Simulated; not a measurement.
# CaZnF4 (I4_1/a): the host for defect calculations

Aim: the runs on the perfect crystal CaZnF4 (I4_1/a) that a defect calculation needs first.

Method: plane-wave PAW DFT, PBEsol; single point of the host's primitive cell on a dense mesh, in the first sound run; inputs show where later runs differ.

**1. Starting point**

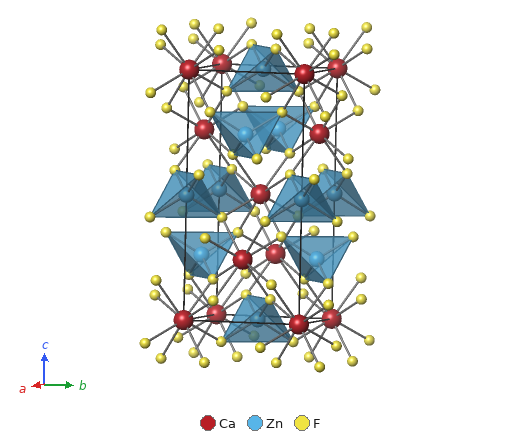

The starting structure, seen slightly off an axis (calcium red, zinc blue, fluorine yellow). This picture shows the conventional cell, with its axes. Some periodic images of atoms are drawn too.

**2. Primitive cell on a dense mesh**

A dense mesh gives the host's converged energy, against which the supercell's sampling is tested.

Contents of dense/input.yaml:

```yaml
crystal:
  lattice:
    - [-2.6257448403, 2.6257448403, 5.4947483736]
    - [2.6257448403, -2.6257448403, 5.4947483736]
    - [2.6257448403, 2.6257448403, -5.4947483736]
  atoms:
    - { symbol: Ca, position: [0.75, 0.25, 0.5] }
    - { symbol: Ca, position: [0.0, 0.0, 0.0] }
    - { symbol: Zn, position: [0.25, 0.75, 0.5] }
    - { symbol: Zn, position: [0.5, 0.5, 0.0] }
    - { symbol: F, position: [0.3399048566, 0.9222935898, 0.9400737412] }
    - { symbol: F, position: [0.6722935898, 0.2322198486, 0.0823887332] }
    - { symbol: F, position: [0.1498311155, 0.5899048566, 0.9176112668] }
    - { symbol: F, position: [0.9822198486, 0.3998311155, 0.0599262588] }
    - { symbol: F, position: [0.7677801514, 0.8501688845, 0.4400737412] }
    - { symbol: F, position: [0.6001688845, 0.6600951434, 0.5823887332] }
    - { symbol: F, position: [0.0777064102, 0.0177801514, 0.4176112668] }
    - { symbol: F, position: [0.4100951434, 0.3277064102, 0.5599262588] }
basis:
  ecutwfc: 520
  xc_grid: 2
hamiltonian:
  xc: pbesol
kpoints:
  mp_grid: { grid: [8, 8, 8] }
scf:
  occupations: { method: fermi_dirac, width: 0.01 }
  max_iter: 80
```

Run with:

```
dft run input.yaml --threads 4 --pin off --max-ram 7536MiB --backend cpu --events-out ev --progress --plain --runs-dir out
```

Numbers of over 12 decimals in the logs are rounded to 6 here.

The log of the run:

```text
Engine: dft, x86_64-unknown-linux-gnu
Pseudopotentials: kind: paw
Pseudopotential: Ca, paw, valence charge 10, recommended cutoff 420 eV (normal), Ca.paw
Pseudopotential: Zn, paw, valence charge 12, recommended cutoff 420 eV (normal), Zn.paw
Pseudopotential: F, paw, valence charge 7, recommended cutoff 420 eV (normal), F.paw
Functional definition: PBEsol
  exchange = pbesol_x
  correlation = pbesol_c
Crystal: 12 atoms, lattice volume = 151.535 Å³
Basis set: ecut = 520 eV, 4101 PW (Γ), exchange–correlation on 100×100×100 points (8 copies of the dense FFT grid, shifted against one another)
Bands: 62, of which v1, the nominal top of the filled ones, is band 50 counted from 1 (49 counted from 0)
Symmetry: 8 space group operations
Space group: I41/a (ITA 88), of the structure as read, at distance tolerance 5.3e-5 Å
k-points: 78 of 512
Non-local potential: Ca, projectors of the file, l = 0: 3, l = 1: 2, l = 2: 2
Non-local potential: Zn, projectors of the file, l = 0: 2, l = 1: 2, l = 2: 3, l = 3: 1
Non-local potential: F, projectors of the file, l = 0: 2, l = 1: 2, l = 2: 1
PAW form: soft (Blöchl's): semilocal exchange-correlation on the pseudo side does not see the compensation charge
PAW frozen core: Ca, regenerated for the run's functional, and the local potential with it (the file was generated under x = pbe(κ = 0.804, μ = 0.219515), c = pbe(β = 0.066725))
PAW frozen core: Zn, regenerated for the run's functional, and the local potential with it (the file was generated under x = pbe(κ = 0.804, μ = 0.219515), c = pbe(β = 0.066725))
PAW frozen core: F, regenerated for the run's functional, and the local potential with it (the file was generated under x = pbe(κ = 0.804, μ = 0.219515), c = pbe(β = 0.066725))
PAW one-centre angular grid: Ca, 110 points (default); XC on 64 Gauss nodes
PAW one-centre angular grid: Zn, 590 points (default); XC on 64 Gauss nodes
PAW one-centre angular grid: F, 110 points (default); XC on 64 Gauss nodes
Initial density: superposition of atomic densities (neutral atoms: chi_scale 0, normalization atom), corrected by the library's trained network
Initial wavefunctions: pseudopotential atomic-orbital guess
Functional: x = pbesol(κ = 0.804, μ = 0.123457), c = pbesol(β = 0.046)
SCF iter   1: F=—  HF=-16567.939000 eV  |F-HF|=—  |Δ(HF+E_count)|=         —  Δρ=1.53e-2  dr2=2.26e-1  ethr=1.77e-3  ⟨swp⟩=8.2  Hψ=22715  notcnv=0  defer=49
preconditioner: auto → Resta (q_TF=auto, 2.546 Å⁻¹)  ε∞=4.4  [insulator: Δε(μ)=5.111 eV  Ē_g=16.116 eV  σ=0.010 eV  W_gap=1.00  n_scr=36 (ndim 8)  ℏωp=29.6 eV  f_vac=0.095  D(μ)=0.00/eV (n_scr^D=0)  ε∞_Penn≈4.4]
SCF iter   2: F=—  HF=-16567.874081 eV  |F-HF|=—  |Δ(HF+E_count)|=   6.49e-2  Δρ=2.61e-3  dr2=3.36e-3  ethr=2.26e-4  ⟨swp⟩=2.0  Hψ=9288  notcnv=0  defer=510
SCF iter   3: F=—  HF=-16567.873896 eV  |F-HF|=—  |Δ(HF+E_count)|=   1.85e-4  Δρ=1.18e-3  dr2=1.19e-3  ethr=3.36e-6  ⟨swp⟩=2.1  Hψ=7497  notcnv=0  defer=276
automatic band count: iteration 3 solves 59 bands in place of 62: the levels show a gap, and the empty bands left out lie too high to hold charge; the band table lists the bands solved (type scf.n_extra_bands for more)
SCF iter   4: F=—  HF=-16567.874095 eV  |F-HF|=—  |Δ(HF+E_count)|=   1.99e-4  Δρ=3.22e-4  dr2=1.18e-4  ethr=1.19e-6  ⟨swp⟩=2.0  Hψ=8652  notcnv=0  defer=276
SCF iter   5: F=—  HF=-16567.874190 eV  |F-HF|=—  |Δ(HF+E_count)|=   9.43e-5  Δρ=1.25e-4  dr2=1.67e-5  ethr=1.18e-7  ⟨swp⟩=2.0  Hψ=6979  notcnv=0  defer=276
SCF iter   6: F=—  HF=-16567.874193 eV  |F-HF|=—  |Δ(HF+E_count)|=   2.85e-6  Δρ=2.65e-5  dr2=1.39e-6  ethr=1.67e-8  ⟨swp⟩=2.0  Hψ=6978  notcnv=0  defer=276
SCF iter   7: F=-16567.874196 eV  HF=-16567.874196 eV  |F-HF|=1.26e-7  |Δ(HF+E_count)|=   3.55e-6  Δρ=5.20e-6  dr2=5.42e-8  ethr=1.52e-10  ⟨swp⟩=3.0  Hψ=11414  notcnv=0
SCF 1 converged in 7 iterations: F = -16567.874196 eV  dr2 = 5.42e-8
  greatest PAW one-centre occupation: 0.996 electrons in one spin orbital (limit 2), on the Ca atom at site 1 (counted from 0), in its partial waves of l = 0
SCF converged after 7 iterations
Free energy (F): -16567.874196 eV
Harris-Foulkes:  -16567.874196 eV  (|F-HF|=1.26e-7)
Internal energy: -16567.874196 eV  (E = F + TS)
E sigma→0 (E₀):  -16567.874196 eV
Fermi energy:    5.774206 eV
--- Per-component energies (eV) ---
  E_band       = -489.026950
  E_kinetic    = 2466.482400
  E_local      = -9379.585151  (includes V_loc(G=0)·N_el)
  E_nonlocal   = 1971.719776
  E_hartree    = 3592.096819
  E_xc         = -1169.225672
  E_vxc        = -1253.625280  (∫ρ·V_xc dr)
  E_paw        = -6822.485886  (= ΣΔE_a)
  E_vpaw       = -1478.222911  (= ΣTr[D̂ρ^β])
  E_aug_tail   = 0.005401  (compensation charges beyond the density's cutoff)
  E_ewald      = -7229.053723
  E_core_change = 2.171840  (= ΣΔE_core)
  E_smearing   = -0.000000  (= −TS)
  E_closure    = -0.000000  (closes the sum)
  Σ components = -16567.874196   (vs F -16567.874196, Δ=0.00e0)
```

It took 14 s on 4 threads of Intel Xeon Platinum 8488C (Sapphire Rapids), shared host; peak memory 1.2 GiB; 30 s of CPU time.

**3. Self-consistent run**

This step: plane-wave PAW DFT, PBEsol; single point of the defect-free supercell, a test of its k-points.

System of this step: CaZnF4 (I4_1/a). The cell holds 48 atoms: 8 Ca, 8 Zn and 32 F. Cell: a = 7.427 Å, b = 7.427 Å, c = 10.989 Å, α = 90.0°, β = 90.0°, γ = 90.0°.

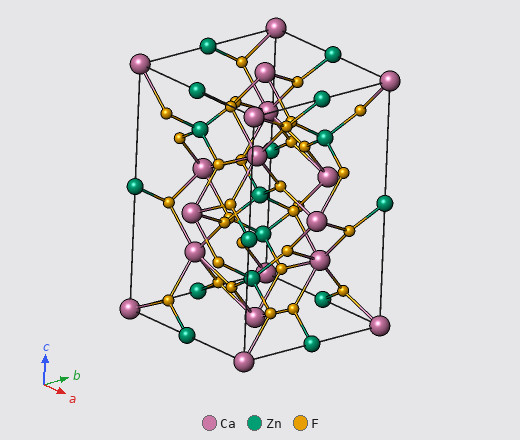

The cell of this step (calcium pink, zinc teal, fluorine orange). Some periodic images of atoms are drawn too.

Contents of pristine.sampling/input.yaml:

```yaml
crystal:
  lattice:
    - [5.2514896806, 5.2514896806, 0.0]
    - [-5.2514896806, 5.2514896806, 0.0]
    - [0.0, 0.0, 10.9894967471]
  atoms:
    - { symbol: Ca, position: [0.25, 0.25, 0.25] }
    - { symbol: Ca, position: [0.25, 0.75, 0.75] }
    - { symbol: Ca, position: [0.75, 0.25, 0.75] }
    - { symbol: Ca, position: [0.75, 0.75, 0.25] }
    - { symbol: Ca, position: [0.0, 0.0, 0.0] }
    - { symbol: Ca, position: [0.0, 0.5, 0.5] }
    - { symbol: Ca, position: [0.5, 0.0, 0.5] }
    - { symbol: Ca, position: [0.5, 0.5, 0.0] }
    - { symbol: Zn, position: [0.25, 0.25, 0.75] }
    - { symbol: Zn, position: [0.25, 0.75, 0.25] }
    - { symbol: Zn, position: [0.75, 0.25, 0.25] }
    - { symbol: Zn, position: [0.75, 0.75, 0.75] }
    - { symbol: Zn, position: [0.0, 0.0, 0.5] }
    - { symbol: Zn, position: [0.0, 0.5, 0.0] }
    - { symbol: Zn, position: [0.5, 0.0, 0.0] }
    - { symbol: Zn, position: [0.5, 0.5, 0.5] }
    - { symbol: F, position: [0.4700368706, 0.2088056334, 0.6610623526] }
    - { symbol: F, position: [0.4700368706, 0.7088056334, 0.1610623526] }
    - { symbol: F, position: [0.9700368706, 0.2088056334, 0.1610623526] }
    - { symbol: F, position: [0.9700368706, 0.7088056334, 0.6610623526] }
    - { symbol: F, position: [0.0411943666, 0.2200368706, 0.4110623526] }
    - { symbol: F, position: [0.0411943666, 0.7200368706, 0.9110623526] }
    - { symbol: F, position: [0.5411943666, 0.2200368706, 0.9110623526] }
    - { symbol: F, position: [0.5411943666, 0.7200368706, 0.4110623526] }
    - { symbol: F, position: [0.4588056334, 0.2799631294, 0.4110623526] }
    - { symbol: F, position: [0.4588056334, 0.7799631294, 0.9110623526] }
    - { symbol: F, position: [0.9588056334, 0.2799631294, 0.9110623526] }
    - { symbol: F, position: [0.9588056334, 0.7799631294, 0.4110623526] }
    - { symbol: F, position: [0.0299631294, 0.2911943666, 0.6610623526] }
    - { symbol: F, position: [0.0299631294, 0.7911943666, 0.1610623526] }
    - { symbol: F, position: [0.5299631294, 0.2911943666, 0.1610623526] }
    - { symbol: F, position: [0.5299631294, 0.7911943666, 0.6610623526] }
    - { symbol: F, position: [0.2200368706, 0.4588056334, 0.0889376474] }
    - { symbol: F, position: [0.2200368706, 0.9588056334, 0.5889376474] }
    - { symbol: F, position: [0.7200368706, 0.4588056334, 0.5889376474] }
    - { symbol: F, position: [0.7200368706, 0.9588056334, 0.0889376474] }
    - { symbol: F, position: [0.2911943666, 0.4700368706, 0.8389376474] }
    - { symbol: F, position: [0.2911943666, 0.9700368706, 0.3389376474] }
    - { symbol: F, position: [0.7911943666, 0.4700368706, 0.3389376474] }
    - { symbol: F, position: [0.7911943666, 0.9700368706, 0.8389376474] }
    - { symbol: F, position: [0.2088056334, 0.0299631294, 0.8389376474] }
    - { symbol: F, position: [0.2088056334, 0.5299631294, 0.3389376474] }
    - { symbol: F, position: [0.7088056334, 0.0299631294, 0.3389376474] }
    - { symbol: F, position: [0.7088056334, 0.5299631294, 0.8389376474] }
    - { symbol: F, position: [0.2799631294, 0.0411943666, 0.0889376474] }
    - { symbol: F, position: [0.2799631294, 0.5411943666, 0.5889376474] }
    - { symbol: F, position: [0.7799631294, 0.0411943666, 0.5889376474] }
    - { symbol: F, position: [0.7799631294, 0.5411943666, 0.0889376474] }
basis:
  ecutwfc: 520
  xc_grid: 2
hamiltonian:
  xc: pbesol
kpoints:
  mp_grid: { grid: [1, 1, 1] }
scf:
  occupations: { method: fermi_dirac, width: 0.01 }
  max_iter: 80
```

The log of the run:

```text
[...]
Crystal: 48 atoms, lattice volume = 606.140 Å³
Basis set: ecut = 520 eV, 16321 PW (Γ), exchange–correlation on 120×120×180 points (8 copies of the dense FFT grid, shifted against one another)
Bands: 248, of which v1, the nominal top of the filled ones, is band 200 counted from 1 (199 counted from 0)
Symmetry: 32 space group operations
[...]
k-points: 1
[...]
SCF iter   1: F=—  HF=-66271.591392 eV  |F-HF|=—  |Δ(HF+E_count)|=         —  Δρ=1.50e-2  dr2=8.57e-1  ethr=1.77e-3  ⟨swp⟩=7.0  Hψ=1084  notcnv=0  defer=14
[...]
SCF iter   7: F=-66271.342837 eV  HF=-66271.342836 eV  |F-HF|=4.66e-7  |Δ(HF+E_count)|=   1.09e-5  Δρ=4.92e-6  dr2=2.00e-7  ethr=1.52e-10  ⟨swp⟩=3.0  Hψ=632  notcnv=0
SCF 1 converged in 7 iterations: F = -66271.342837 eV  dr2 = 2.00e-7
[...]
SCF converged after 7 iterations
Free energy (F): -66271.342837 eV
[...]
Internal energy: -66271.342837 eV  (E = F + TS)
E sigma→0 (E₀):  -66271.342837 eV
Fermi energy:    5.766319 eV
[...]
```

Wall time 2.2 s (4 threads); peak memory 1.1 GiB; 7.5 s of CPU time.

This step gave:

* energy over dense mesh: 0.003207 eV/atom

**4. Defect free supercell relaxed from its symmetric sites**

This cell, the one that will hold the defects, is built from the relaxed host. Its coarser k-points can move the atoms a little, so it is relaxed from the symmetric sites, as the reference for the test of stability.

This step: plane-wave PAW DFT, PBEsol; relaxation of the defect-free supercell from its symmetric sites.

pristine.symmetric/input.yaml, as its differences from pristine.sampling/input.yaml of step 3:

```diff
@@ -64 +64,12 @@
   max_iter: 80
+output:
+  forces: true
+relax:
+  f_tol: 0.01
+  max_steps: 60
+  escape_saddle: false
+checkpoint:
+  write: "../pristine.symmetric.run"
+  compress: false
+  write_wavefunctions: false
+  write_every: 100000
```

The log of the run:

```text
[... repeated set-up lines and file paths are left out, and long positions are rounded to six places ...]
[...]
Crystal: 48 atoms, lattice volume = 606.140 Å³
Basis set: ecut = 520 eV, 16321 PW (Γ), exchange–correlation on 120×120×180 points (8 copies of the dense FFT grid, shifted against one another)
Bands: 248, of which v1, the nominal top of the filled ones, is band 200 counted from 1 (199 counted from 0)
Symmetry: 32 space group operations
[...]
k-points: 1
[...]
SCF iter   1: F=—  HF=-66271.591392 eV  |F-HF|=—  |Δ(HF+E_count)|=         —  Δρ=1.50e-2  dr2=8.57e-1  ethr=1.77e-3  ⟨swp⟩=7.0  Hψ=1084  notcnv=0  defer=14
[...]
SCF iter   7: F=-66271.342837 eV  HF=-66271.342836 eV  |F-HF|=4.67e-7  |Δ(HF+E_count)|=   1.09e-5  Δρ=4.93e-6  dr2=2.00e-7  ethr=6.25e-10  ⟨swp⟩=4.0  Hψ=683  notcnv=0
SCF 1 converged in 7 iterations: F = -66271.342837 eV  dr2 = 2.00e-7
[...]
relax step   1: F+E_penalty+E_count = -66271.34283669 eV  Δ(F+E_penalty+E_count) = +0.000e0 eV  max|allowed force component| = 9.687e-3 eV/Å  Δτ_max = 0.0000 Å  (7 SCF iters, dr2 threshold 2.50e-6 eV, accepted)
[...]
iter 1 solved again at ethr=5.00e-11 eV; its pass at ethr=3.10e-3 eV (dr2=2.00e-7 eV) is discarded
[...]
SCF iter   3: F=-66271.342837 eV  HF=-66271.342837 eV  |F-HF|=5.01e-9  |Δ(HF+E_count)|=   2.85e-7  Δρ=2.12e-6  dr2=1.76e-8  ethr=2.50e-11  ⟨swp⟩=4.0  Hψ=676  notcnv=0
SCF 2 converged in 3 iterations: F = -66271.342837 eV  dr2 = 1.76e-8
relax step   2: F+E_penalty+E_count = -66271.34283675 eV  Δ(F+E_penalty+E_count) = -5.966e-8 eV  max|allowed force component| = 9.683e-3 eV/Å  Δτ_max = 0.0000 Å  (3 SCF iters, accepted)
SCF converged after 3 iterations
Free energy (F): -66271.342837 eV
[...]
Internal energy: -66271.342837 eV  (E = F + TS)
E sigma→0 (E₀):  -66271.342837 eV
Fermi energy:    5.766227 eV
[...]
--- Forces (eV/Å), atoms counted from 1 ---
  atom   1  Ca     0.00000000     0.00000000    -0.00000000
  atom   2  Ca    -0.00000000    -0.00000000     0.00000000
  atom   3  Ca     0.00000000    -0.00000000     0.00000000
  atom   4  Ca    -0.00000000     0.00000000    -0.00000000
  atom   5  Ca     0.00000000    -0.00000000    -0.00000000
  atom   6  Ca     0.00000000     0.00000000    -0.00000000
  atom   7  Ca     0.00000000     0.00000000     0.00000000
  atom   8  Ca     0.00000000     0.00000000     0.00000000
  atom   9  Zn     0.00000000     0.00000000     0.00000000
  atom  10  Zn     0.00000000     0.00000000    -0.00000000
  atom  11  Zn     0.00000000     0.00000000     0.00000000
  atom  12  Zn    -0.00000000     0.00000000     0.00000000
  atom  13  Zn     0.00000000     0.00000000     0.00000000
  atom  14  Zn     0.00000000     0.00000000     0.00000000
  atom  15  Zn     0.00000000     0.00000000    -0.00000000
  atom  16  Zn     0.00000000     0.00000000     0.00000000
  atom  17  F     -0.00767259     0.00968293    -0.00173276
  atom  18  F     -0.00767259     0.00968293    -0.00173276
  atom  19  F     -0.00767259     0.00968293    -0.00173276
  atom  20  F     -0.00767259     0.00968293    -0.00173276
  atom  21  F     -0.00968293    -0.00767259    -0.00173276
  atom  22  F     -0.00968293    -0.00767259    -0.00173276
  atom  23  F     -0.00968293    -0.00767259    -0.00173276
  atom  24  F     -0.00968293    -0.00767259    -0.00173276
  atom  25  F      0.00968293     0.00767259    -0.00173276
  atom  26  F      0.00968293     0.00767259    -0.00173276
  atom  27  F      0.00968293     0.00767259    -0.00173276
  atom  28  F      0.00968293     0.00767259    -0.00173276
  atom  29  F      0.00767259    -0.00968293    -0.00173276
  atom  30  F      0.00767259    -0.00968293    -0.00173276
  atom  31  F      0.00767259    -0.00968293    -0.00173276
  atom  32  F      0.00767259    -0.00968293    -0.00173276
  atom  33  F     -0.00767259     0.00968293     0.00173276
  atom  34  F     -0.00767259     0.00968293     0.00173276
  atom  35  F     -0.00767259     0.00968293     0.00173276
  atom  36  F     -0.00767259     0.00968293     0.00173276
  atom  37  F     -0.00968293    -0.00767259     0.00173276
  atom  38  F     -0.00968293    -0.00767259     0.00173276
  atom  39  F     -0.00968293    -0.00767259     0.00173276
  atom  40  F     -0.00968293    -0.00767259     0.00173276
  atom  41  F      0.00968293     0.00767259     0.00173276
  atom  42  F      0.00968293     0.00767259     0.00173276
  atom  43  F      0.00968293     0.00767259     0.00173276
  atom  44  F      0.00968293     0.00767259     0.00173276
  atom  45  F      0.00767259    -0.00968293     0.00173276
  atom  46  F      0.00767259    -0.00968293     0.00173276
  atom  47  F      0.00767259    -0.00968293     0.00173276
  atom  48  F      0.00767259    -0.00968293     0.00173276
  max |Σ_I F_I| component: 1.56e-17 eV/Å
--- Relaxed structure (2 steps of the walk, 2 accepted, 0 SCFs on fresh bases) ---
  F+E_penalty+E_count = -66271.34283675 eV   max|allowed force component| = 9.683e-3 eV/Å
  atoms:
    - { symbol: Ca, position: [0.250000, 0.250000, 0.25] }
    - { symbol: Ca, position: [0.250000, 0.750000, 0.750000] }
    - { symbol: Ca, position: [0.750000, 0.250000, 0.750000] }
    - { symbol: Ca, position: [0.750000, 0.750000, 0.25] }
    - { symbol: Ca, position: [0.0, 0.0, 0.0] }
    - { symbol: Ca, position: [0.0, 0.500000, 0.5] }
    - { symbol: Ca, position: [0.500000, 0.0, 0.5] }
    - { symbol: Ca, position: [0.500000, 0.500000, 0.0] }
    - { symbol: Zn, position: [0.250000, 0.250000, 0.750000] }
    - { symbol: Zn, position: [0.250000, 0.750000, 0.25] }
    - { symbol: Zn, position: [0.750000, 0.250000, 0.25] }
    - { symbol: Zn, position: [0.750000, 0.750000, 0.750000] }
    - { symbol: Zn, position: [0.0, 0.0, 0.5] }
    - { symbol: Zn, position: [0.0, 0.500000, 0.0] }
    - { symbol: Zn, position: [0.500000, 0.0, 0.0] }
    - { symbol: Zn, position: [0.500000, 0.500000, 0.5] }
    - { symbol: F, position: [0.4700368706, 0.208806, 0.6610623526] }
    - { symbol: F, position: [0.4700368706, 0.708806, 0.1610623526] }
    - { symbol: F, position: [0.970037, 0.208806, 0.1610623526] }
    - { symbol: F, position: [0.970037, 0.708806, 0.6610623526] }
    - { symbol: F, position: [0.041194, 0.220037, 0.411062] }
    - { symbol: F, position: [0.041194, 0.7200368706, 0.9110623526] }
    - { symbol: F, position: [0.541194, 0.220037, 0.9110623526] }
    - { symbol: F, position: [0.5411943666, 0.720037, 0.411062] }
    - { symbol: F, position: [0.458806, 0.2799631294, 0.411062] }
    - { symbol: F, position: [0.458806, 0.779963, 0.9110623526] }
    - { symbol: F, position: [0.958806, 0.279963, 0.9110623526] }
    - { symbol: F, position: [0.958806, 0.779963, 0.411062] }
    - { symbol: F, position: [0.029963, 0.291194, 0.6610623526] }
    - { symbol: F, position: [0.029963, 0.791194, 0.1610623526] }
    - { symbol: F, position: [0.529963, 0.291194, 0.1610623526] }
    - { symbol: F, position: [0.5299631294, 0.791194, 0.6610623526] }
    - { symbol: F, position: [0.220037, 0.458806, 0.088938] }
    - { symbol: F, position: [0.2200368706, 0.958806, 0.5889376474] }
    - { symbol: F, position: [0.7200368706, 0.458806, 0.5889376474] }
    - { symbol: F, position: [0.720037, 0.958806, 0.088938] }
    - { symbol: F, position: [0.291194, 0.470037, 0.8389376474] }
    - { symbol: F, position: [0.291194, 0.970037, 0.3389376474] }
    - { symbol: F, position: [0.791194, 0.4700368706, 0.3389376474] }
    - { symbol: F, position: [0.791194, 0.970037, 0.8389376474] }
    - { symbol: F, position: [0.208806, 0.029963, 0.8389376474] }
    - { symbol: F, position: [0.208806, 0.529963, 0.3389376474] }
    - { symbol: F, position: [0.708806, 0.029963, 0.3389376474] }
    - { symbol: F, position: [0.708806, 0.529963, 0.8389376474] }
    - { symbol: F, position: [0.2799631294, 0.041194, 0.088938] }
    - { symbol: F, position: [0.279963, 0.541194, 0.5889376474] }
    - { symbol: F, position: [0.7799631294, 0.041194, 0.5889376474] }
    - { symbol: F, position: [0.779963, 0.5411943666, 0.088938] }
```

The job ended after 3.9 s (4 threads; peak memory 1.1 GiB; 13 s of CPU time).

No atom moved by 0.005 Å in the relaxation.

[end of part 1 of 2]

[Logs are printed without paths, hosts, clocks, repeated set-up lines and the standing remarks that a program may print on its own settings, such as how far it seeks lower states.]

[Hosts, paths, dates, database ids (printed as entryN), source tags and the programs' standing remarks are cut or masked in the printed files.]

[Runs of the host that timed out are not shown.]

[For some hosts the program warned that the k-mesh of the response run may be too coarse for force constants and the static dielectric constant; such warnings are not always shown.]
